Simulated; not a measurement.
# CsCaBr₃: crystal structure

CsCaBr₃ in the cubic space group Pm3̄m, with a = 5.528 Å. The picture shows the structure after relaxing cell and atoms with LDA.

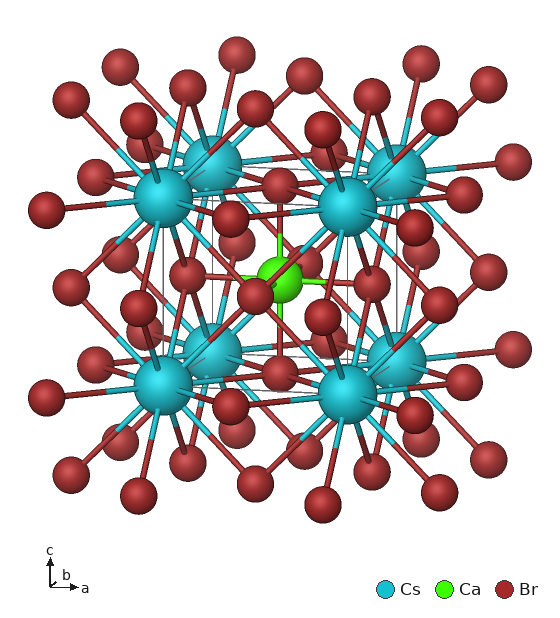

The frame is the conventional cell. Atoms beyond the cell are drawn where they complete the neighbours of those inside.

## Exercises

1. How many Br atoms surround each Cs, and how are they arranged?
2. By how many Br atoms is Ca surrounded, and in which shape?

## Answers

1. Twelve Br, at the corners of a regular cuboctahedron, 3.91 Å away.
2. Six Br, at the corners of a regular octahedron, 2.76 Å away.

The run says nothing on whether this crystal structure is the stable one.

Run time: 4.4 s on 4 threads of Intel Xeon Platinum 8488C (Sapphire Rapids), shared host (cell relaxation, LDA, CsCaBr3, 5 atoms, k-mesh 5×5×5, cutoff 420 eV).
